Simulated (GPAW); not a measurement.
# CsSnBr3 (Pm-3m): G0W0 on several meshes in GPAW

Wanted: mesh dependence and cost of G0W0 for CsSnBr3 (Pm-3m).

Main program and level: GPAW 26.7.0; PBE and many-body steps on it, plane waves.

### 1. Set-up

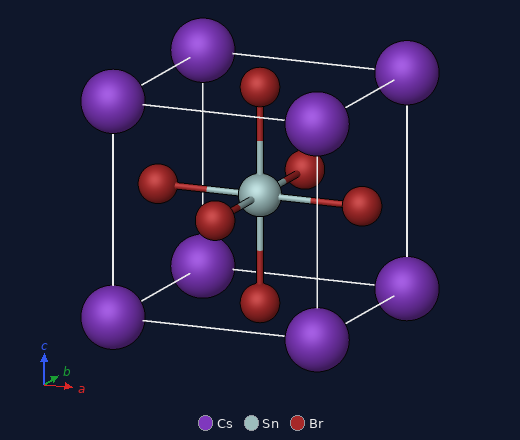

Start, viewed slightly off an axis; caesium purple, tin teal, bromine red. Some periodic images of atoms are drawn too.

Structure file:

```xyz
5
Lattice="5.8390 0.0000 0.0000 0.0000 5.8390 0.0000 0.0000 0.0000 5.8390" Properties=species:S:1:pos:R:3 pbc="T T T"
Cs    0.0000    0.0000    0.0000
Sn    2.9195    2.9195    2.9195
Br    2.9195    0.0000    2.9195
Br    2.9195    2.9195    0.0000
Br    0.0000    2.9195    2.9195
```

The cell and positions are those that the Materials Project relaxed with its own functionals (PBE, PBE+U or r2SCAN), kept fixed. Spin-orbit coupling is left out unless a step names it.

### 2. Empty states on the mesh, 4×4×4 mesh, 924 bands

This step: GPAW 26.7.0; DFT, PBE, plane waves, PAW.

The sums over transitions need many empty states on a uniform mesh; this step solves for them.

File run.py:

```python
import json
import numpy as np
from gpaw.mpi import world
from gpaw import GPAW

calc = GPAW('gs.gpw').fixed_density(kpts={'size': (4, 4, 4), 'gamma': True},
    parallel={'domain': 1, 'band': 1},
    txt='nscf.txt')
calc.diagonalize_full_hamiltonian(nbands=924)
calc.write('full.gpw', mode='all')
res = {}
kpts = calc.get_ibz_k_points()
res['kpts'] = kpts
res['eigenvalues'] = [calc.get_eigenvalues(kpt=k) for k in range(len(kpts))]
res['n_electrons'] = calc.get_number_of_electrons()

if world.rank == 0:
    with open('result.json', 'w') as f:
        json.dump(res, f, default=lambda x: x.tolist())
```

Run with:

```console
> mpirun -n 4 gpaw python run.py
```

Numbers of over 12 decimals in the logs are rounded to 6 here.

What it wrote:

```text
Diagonalizing LCAO Hamiltonian
Converting LCAO to pw mode
convergence criteria:
- Maximum integral of absolute [eigenst]ate change: 4e-08 eV^2 / valence electron
maximum number of iterations: 100

SCF iterations
|iter     |     time |      energy | eigst |  dens |
|iter:   1|  |             | +0.96 |       |
|iter:   2|  |             | -0.11 |       |
|iter:   3|  |             | -0.88 |       |
[...]
|iter:  17|  |             | -7.05 |       |
|iter:  18|  |             | -7.25 |       |
|iter:  19|  |             | -7.53c|       |
SCF steps: 19
  __  _  _
 | _ |_)|_||  |
 |__||  | ||/\| - 26.7.0

Input parameters:
  mode=PW(ecut=450.000000),
  convergence={'density': 1e-06, 'bands': -3},
  gpts=array([30, 30, 30]),
  kpts=MonkhorstPack(size=(4, 4, 4), gamma=True),
  maxiter=100,
  nbands=30,
  occupations=Occupations(name='fermi-dirac', width=0.001, fixmagmom=False),
  parallel={'domain': 1, 'band': 1},
  xc=XC(name='PBE')
Matrix size: 4385x4385
# Writing to full.gpw (mode='all')
  [... matrices ...]

timing:  # [seconds]
  Total: 240.521  # ━━━━━━━━━━━━━━━━━━━━━━━━━━━━━━━━━━━━━━━━━━━━━━━━━━━━━━━━━
```

Elapsed: 4.2 min, on 4 MPI ranks of Arm Neoverse V1, shared host; peak memory 7.2 GiB.

This step gave:

```
gap                                                           : 0.4823 eV
k of the valence top                                          : 0.5, 0.5, 0.5
k of the conduction bottom                                    : 0.5, 0.5, 0.5
least direct gap                                              : 0.4823 eV
k points computed                                             : 10
lowest point of the top converged band, above the valence top : 150.7037 eV
```

On this mesh the gap is 0.482 eV.

### 3. 4×4×4

Now the one-shot GW correction: screening in the RPA, then the self-energy of the levels asked for.

This step: G0W0 on PBE, plane waves, PAW.

File run.py:

```python
import json
import numpy as np
from gpaw.mpi import world
from gpaw.response.g0w0 import G0W0

gw = G0W0('full.gpw',
    filename='gw',
    kpts=[0, 9],
    bands=(20, 24),
    ecut=96,
    nbands=425,
    integrate_gamma='WS',
    ppa=True)
gw.calculate()
res = {mode: {k: v for k, v in r.items() if k != 'sigma_eskwn'}
       for mode, r in gw.all_results.items()}

if world.rank == 0:
    with open('result.json', 'w') as f:
        json.dump(res, f, default=lambda x: x.tolist())
```

Run with:

```console
> mpirun -n 4 gpaw python run.py
```

What it wrote:

```text
Using integrator: PointIntegrator
FrequencyGridDescriptor(from 0.000+0.000j to 0.000+27.211j eV, 2 points)
Nonperiodic BCs:  [False False False]
Using integrator: PointIntegrator
FrequencyGridDescriptor(from 0.000+0.000j to 0.000+27.211j eV, 2 points)
Nonperiodic BCs:  [False False False]
  ___  _ _ _
 |   || | | |
 | | || | | |
 |__ ||_____|
 |___|

BZ k-points: Symmetries present (total): 48

  [... matrices ...]
64 k-points: 4 x 4 x 4 Monkhorst-Pack grid + [1/8,1/8,1/8]
10 k-points in the irreducible part of the Brillouin zone
       k-points in crystal coordinates                weights
   0:     0.00000000    0.00000000    0.00000000          1/64
   1:     0.25000000    0.00000000    0.00000000          6/64
   2:     0.25000000    0.25000000    0.00000000         12/64
   3:     0.25000000    0.25000000    0.25000000          8/64
   4:     0.50000000    0.00000000    0.00000000          3/64
   5:     0.50000000    0.25000000    0.00000000         12/64
   6:     0.50000000    0.25000000    0.25000000         12/64
   7:     0.50000000    0.50000000    0.00000000          3/64
   8:     0.50000000    0.50000000    0.25000000          6/64
   9:     0.50000000    0.50000000    0.50000000          1/64

Distributing spins, k-points and bands (1 x 2 x 4) over 4 processes
Number of blocks: 1

Quasi particle states:
k-points (IBZ indices): [0, 9]
Band range: (20, 24)
  [... matrices ...]
Computational parameters:
Plane wave cut-off: 96 eV
Number of bands: 425
Coulomb cutoff: None
Broadening: 0.1 eV

fxc modes: GW
Kernel: RPA
Using Godby-Needs plasmon-pole approximation:
  Fitting energy: i*E0, E0 = 1.000 Hartree
Summing all q:

Calculating screened Coulomb potential
No Coulomb truncation
FrequencyGridDescriptor(from 0.000+0.000j to 0.000+27.211j eV, 2 points)
Removing empty qpoint cache files...

Calculating chi0 body with:
    Ground state adapter containing:
    Number of spins: 1
    Number of kpoints: 64
    Number of irreducible kpoints: 10
    Number of completely occupied states: 22
    Number of partially occupied states: 22
    Occupied states memory: 9.063720703125 M / cpu

    Linear response parametrization:
    q_c: [0.0, 0.0, 0.0]
    Number of frequency points: 2
    Planewave cutoff: 96.0
    Number of bands: 425
    Number of planewaves: 437
    Broadening (eta): 1e-06
    comm.size: 4
    kncomm.size: 4
    blockcomm.size: 1

    Memory estimate of potentially large arrays:
        chi0_wGG: 5.827911 M / cpu
Integrating chi0 body.

Symmetries of q_c:
    Direct symmetries (Uq -> q): 48
    Indirect symmetries (TUq -> q): 0
In total 48 allowed symmetries.

  [... matrices ...]
10 groups of equivalent kpoints. 84.375% reduction.

Integral kind: response function
Integrating chi0 head and wings.

Symmetries of q_c:
    Direct symmetries (Uq -> q): 48
    Indirect symmetries (TUq -> q): 0
In total 48 allowed symmetries.

  [... matrices ...]
10 groups of equivalent kpoints. 84.375% reduction.

Integral kind: response function wings

Calculating chi0 body with:
    Ground state adapter containing:
    Number of spins: 1
    Number of kpoints: 64
    Number of irreducible kpoints: 10
    Number of completely occupied states: 22
    Number of partially occupied states: 22
    Occupied states memory: 9.063720703125 M / cpu

[... the further q-points ...]

Results:
f:      Occupation numbers
eps:     KS-eigenvalues [eV]
vxc:     KS vxc [eV]
exx:     Exact exchange [eV]
sigma:   Self-energies [eV]
dsigma:  Self-energy derivatives
Z:       Renormalization factors
qp:      QP-energies [eV]

k-point 0 (0): (0.000, 0.000, 0.000)                GW
band       f     eps     vxc     exx   sigma  dsigma       Z      qp
                                                                   GW
  20   1.000   0.483 -15.460 -19.256   2.549  -0.292   0.774  -0.482
  21   1.000   0.483 -15.460 -19.256   2.549  -0.292   0.774  -0.482
  22   0.000   5.605  -7.272  -3.760  -3.372  -0.191   0.840   5.723
  23   0.000   6.643  -7.074  -3.428  -3.340  -0.188   0.842   6.901

k-point 1 (9): (0.500, 0.500, 0.500)                GW
band       f     eps     vxc     exx   sigma  dsigma       Z      qp
                                                                   GW
  20   1.000   0.852 -15.808 -19.580   2.529  -0.288   0.776  -0.113
  21   1.000   3.360 -17.325 -17.963   0.429  -0.263   0.792   3.194
  22   0.000   3.842 -11.559  -8.019  -3.243  -0.247   0.802   4.080
  23   0.000   3.842 -11.559  -8.019  -3.243  -0.247   0.802   4.080
```

Run time: 10 min. Hardware: 4 MPI ranks; peak memory 3 GiB.

This step gave:

| Property | Result |
| --- | --- |
| G0W0 gap on the points computed | 0.8859 eV |
| least direct G0W0 gap on the computed points | 0.8859 eV |
| Z at the valence top | 0.7919 |
| Z at the conduction bottom | 0.8019 |
| starting gap on the mesh | 0.4823 eV |
| k of the valence top | 0.5, 0.5, 0.5 |
| k of the conduction bottom | 0.5, 0.5, 0.5 |

The gap on the mesh goes from 0.48 eV to 0.89 eV, a correction of +0.40 eV.

### 4. Empty states on the mesh, 2×2×2 mesh, 435 bands

This step: DFT, PBE, plane waves, PAW.

File run.py:

```python
import json
import numpy as np
from gpaw.mpi import world
from gpaw import GPAW

calc = GPAW('gs.gpw').fixed_density(kpts={'size': (2, 2, 2), 'gamma': True},
    parallel={'domain': 1, 'band': 1},
    txt='nscf.txt')
calc.diagonalize_full_hamiltonian(nbands=435)
calc.write('full.gpw', mode='all')
res = {}
kpts = calc.get_ibz_k_points()
res['kpts'] = kpts
res['eigenvalues'] = [calc.get_eigenvalues(kpt=k) for k in range(len(kpts))]
res['n_electrons'] = calc.get_number_of_electrons()

if world.rank == 0:
    with open('result.json', 'w') as f:
        json.dump(res, f, default=lambda x: x.tolist())
```

Run with:

```console
> mpirun -n 4 gpaw python run.py
```

What it wrote:

```text
Diagonalizing LCAO Hamiltonian
Converting LCAO to pw mode
convergence criteria:
- Maximum integral of absolute [eigenst]ate change: 4e-08 eV^2 / valence electron
maximum number of iterations: 100

SCF iterations
|iter     |     time |      energy | eigst |  dens |
|iter:   1|  |             | +0.92 |       |
|iter:   2|  |             | -0.49 |       |
|iter:   3|  |             | -0.76 |       |
[...]
|iter:  12|  |             | -6.63 |       |
|iter:  13|  |             | -6.99 |       |
|iter:  14|  |             | -7.48c|       |
SCF steps: 14
  __  _  _
 | _ |_)|_||  |
 |__||  | ||/\| - 26.7.0

Input parameters:
  mode=PW(ecut=450.000000),
  convergence={'density': 1e-06, 'bands': -3},
  gpts=array([30, 30, 30]),
  kpts=MonkhorstPack(size=(2, 2, 2), gamma=True),
  maxiter=100,
  nbands=30,
  occupations=Occupations(name='fermi-dirac', width=0.001, fixmagmom=False),
  parallel={'domain': 1, 'band': 1},
  xc=XC(name='PBE')
Matrix size: 4385x4385
# Writing to full.gpw (mode='all')
  [... matrices ...]

timing:  # [seconds]
  Total: 72.505  # ━━━━━━━━━━━━━━━━━━━━━━━━━━━━━━━━━━━━━━━━━━━━━━━━━━━━━━━━━━
```

Run time: 78 s. Hardware: 4 MPI ranks; peak memory 5.5 GiB; 5.2 min of CPU time.

Numbers from this step:

```yaml
gap: 0.4823 eV
k_of_the_valence_top: 0.5, 0.5, 0.5
k_of_the_conduction_bottom: 0.5, 0.5, 0.5
least_direct_gap: 0.4823 eV
k_points_computed: 4
lowest_point_of_the_top_converged_band_above_the_valence_top: 86.9344 eV
```

On this mesh the gap is 0.482 eV.

### 5. 2×2×2

This step: G0W0 on PBE, plane waves, PAW.

File run.py:

```python
import json
import numpy as np
from gpaw.mpi import world
from gpaw.response.g0w0 import G0W0

gw = G0W0('full.gpw',
    filename='gw',
    kpts=[0, 3],
    bands=(20, 24),
    ecut=96,
    nbands=425,
    integrate_gamma='WS',
    ppa=True)
gw.calculate()
res = {mode: {k: v for k, v in r.items() if k != 'sigma_eskwn'}
       for mode, r in gw.all_results.items()}

if world.rank == 0:
    with open('result.json', 'w') as f:
        json.dump(res, f, default=lambda x: x.tolist())
```

Run with:

```console
> mpirun -n 4 gpaw python run.py
```

What it wrote:

```text
Using integrator: PointIntegrator
FrequencyGridDescriptor(from 0.000+0.000j to 0.000+27.211j eV, 2 points)
Nonperiodic BCs:  [False False False]
Using integrator: PointIntegrator
FrequencyGridDescriptor(from 0.000+0.000j to 0.000+27.211j eV, 2 points)
Nonperiodic BCs:  [False False False]
  ___  _ _ _
 |   || | | |
 | | || | | |
 |__ ||_____|
 |___|

BZ k-points: Symmetries present (total): 48

  [... matrices ...]
8 k-points: 2 x 2 x 2 Monkhorst-Pack grid + [1/4,1/4,1/4]
4 k-points in the irreducible part of the Brillouin zone
       k-points in crystal coordinates                weights
   0:     0.00000000    0.00000000    0.00000000          1/8
   1:     0.50000000    0.00000000    0.00000000          3/8
   2:     0.50000000    0.50000000    0.00000000          3/8
   3:     0.50000000    0.50000000    0.50000000          1/8

Distributing spins, k-points and bands (1 x 2 x 4) over 4 processes
Number of blocks: 1

Quasi particle states:
k-points (IBZ indices): [0, 3]
Band range: (20, 24)
  [... matrices ...]
Computational parameters:
Plane wave cut-off: 96 eV
Number of bands: 425
Coulomb cutoff: None
Broadening: 0.1 eV

fxc modes: GW
Kernel: RPA
Using Godby-Needs plasmon-pole approximation:
  Fitting energy: i*E0, E0 = 1.000 Hartree
Summing all q:

Calculating screened Coulomb potential
No Coulomb truncation
FrequencyGridDescriptor(from 0.000+0.000j to 0.000+27.211j eV, 2 points)
Removing empty qpoint cache files...

Calculating chi0 body with:
    Ground state adapter containing:
    Number of spins: 1
    Number of kpoints: 8
    Number of irreducible kpoints: 4
    Number of completely occupied states: 22
    Number of partially occupied states: 22
    Occupied states memory: 9.063720703125 M / cpu

    Linear response parametrization:
    q_c: [0.0, 0.0, 0.0]
    Number of frequency points: 2
    Planewave cutoff: 96.0
    Number of bands: 425
    Number of planewaves: 437
    Broadening (eta): 1e-06
    comm.size: 4
    kncomm.size: 4
    blockcomm.size: 1

    Memory estimate of potentially large arrays:
        chi0_wGG: 5.827911 M / cpu
Integrating chi0 body.

Symmetries of q_c:
    Direct symmetries (Uq -> q): 48
    Indirect symmetries (TUq -> q): 0
In total 48 allowed symmetries.

  [... matrices ...]
4 groups of equivalent kpoints. 50.0% reduction.

Integral kind: response function
Integrating chi0 head and wings.

Symmetries of q_c:
    Direct symmetries (Uq -> q): 48
    Indirect symmetries (TUq -> q): 0
In total 48 allowed symmetries.

  [... matrices ...]
4 groups of equivalent kpoints. 50.0% reduction.

Integral kind: response function wings

Calculating chi0 body with:
    Ground state adapter containing:
    Number of spins: 1
    Number of kpoints: 8
    Number of irreducible kpoints: 4
    Number of completely occupied states: 22
    Number of partially occupied states: 22
    Occupied states memory: 9.063720703125 M / cpu

    Linear response parametrization:
[... the further q-points ...]

Results:
f:      Occupation numbers
eps:     KS-eigenvalues [eV]
vxc:     KS vxc [eV]
exx:     Exact exchange [eV]
sigma:   Self-energies [eV]
dsigma:  Self-energy derivatives
Z:       Renormalization factors
qp:      QP-energies [eV]

k-point 0 (0): (0.000, 0.000, 0.000)                GW
band       f     eps     vxc     exx   sigma  dsigma       Z      qp
                                                                   GW
  20   1.000   0.483 -15.460 -19.276   2.644  -0.290   0.775  -0.425
  21   1.000   0.483 -15.460 -19.276   2.644  -0.290   0.775  -0.425
  22   0.000   5.605  -7.272  -3.736  -3.569  -0.199   0.834   5.577
[...]
k-point 1 (3): (0.500, 0.500, 0.500)                GW
band       f     eps     vxc     exx   sigma  dsigma       Z      qp
                                                                   GW
[...]
22   0.000   3.842 -11.559  -7.541  -3.606  -0.249   0.800   4.172
  23   0.000   3.842 -11.559  -7.541  -3.606  -0.249   0.800   4.172
```

The job ended after 77 s (4 MPI ranks; peak memory 2.4 GiB).

Numbers from this step:

```yaml
g0w0_gap_on_the_points_computed: 1.159 eV
least_direct_g0w0_gap_on_the_computed_points: 1.159 eV
z_at_the_valence_top: 0.7889
z_at_the_conduction_bottom: 0.8005
starting_gap_on_the_mesh: 0.4823 eV
k_of_the_valence_top: 0.5, 0.5, 0.5
k_of_the_conduction_bottom: 0.5, 0.5, 0.5
```

Against G0W0 in GPAW (4×4×4 mesh, 425 bands, screening to 96 eV, Godby-Needs plasmon pole), the gap moves by +0.274 eV.

### 6. Side by side

Times are wall times on 4 MPI ranks of Arm Neoverse V1, shared host, good to a factor of about two.

| run | mesh | bands | screening cutoff (eV) | DFT gap (eV) | gap on the mesh (eV) | direct (eV) | time |
| --- | --- | --- | --- | --- | --- | --- | --- |
| 4×4×4 | 4×4×4 | 425 | 96 | 0.482 | 0.886 | 0.886 | 10 min |
| 2×2×2 | 2×2×2 | 425 | 96 | 0.482 | 1.159 | 1.159 | 77 s |

### 7. Outcome

* 4×4×4: 0.886 eV
* 2×2×2: 1.159 eV
* known limits: not at the basis limit; no spin-orbit coupling; coarse k mesh

**Reading.** 2×2×2: +0.274 eV against 4×4×4. Bands and cutoff are finite, so the gap is not at the basis limit. The miss can reach some tenths of an eV and take either sign; the mesh is an error of its own. These stock PAW sets were not made for GW; the filled d or f shell of Br lies in the frozen core, which bears on start and correction. In the G0W0 runs levels were corrected at 2 k points alone, so a gap called «on the mesh» is the least over those, and an edge elsewhere would be missed. The 4×4×4 mesh is coarse for this cell, which bears on the long-range parts of exchange and screening. This is the ideal cubic cell; many perovskites, halides above all, are cubic only on average, and local tilts or off-centring can widen the gap. The many-body steps are scalar-relativistic: spin-orbit coupling is not in them.

[Paths, hosts, dates, memory and timing lines, banners, echoed tables and standing remarks are left out of the program output.]

[Logs are printed without paths, hosts, clocks, repeated set-up lines and the standing remarks that a program may print on its own settings, such as how far it seeks lower states.]

[Runs of the session that timed out or met a known fault of the program may be left out.]

[Hosts, paths, dates, database ids (printed as entryN), source tags and the programs' standing remarks are cut or masked in the printed files.]
